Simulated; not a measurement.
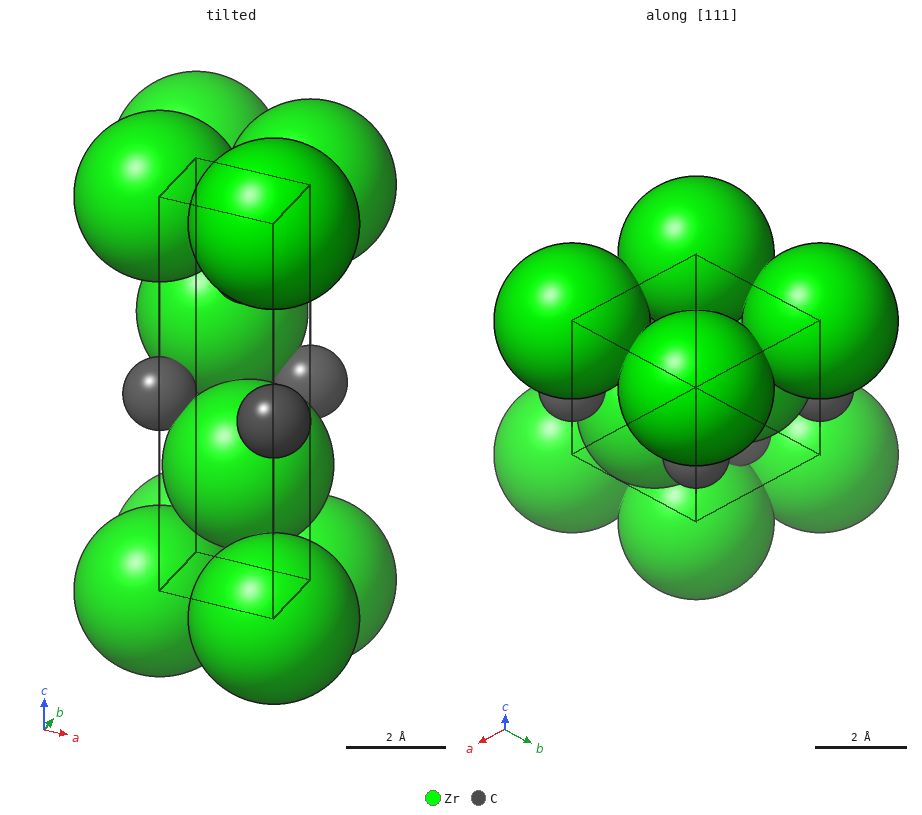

Drawn in the space-filling manner and seen slightly off an axis and along [111]. Thin lines show the conventional unit cell, with boundary atoms drawn in all their periodic places. Cell: a = 3.183 Å, b = 3.183 Å, c = 8.264 Å, α = 90.00°, β = 90.00°, γ = 120.00°.

Characterise what is shown.

- It has the composition ZrC.
- Its lattice is rhombohedral (trigonal R), its space group R-3m (No. 166).
- Atoms per cell: 6 (3 Zr, 3 C).

The structure comes from a structure as deposited in the Crystallography Open Database. The cell was then strained or its atoms displaced on purpose. It was run through an electronic-structure code as a DFT input.

At this level of theory the cell isn't at rest (compressed, at 13 GPa), so its distances can differ from those at equilibrium, the more so the softer the solid.

Timing: the PBEsol single point behind this (2 atoms in its input) took 1 s (wall time) on 2 threads of AMD EPYC 9R45 (Zen 5), with a peak memory of 0.42 GiB. The host was shared, and the program was a development build.
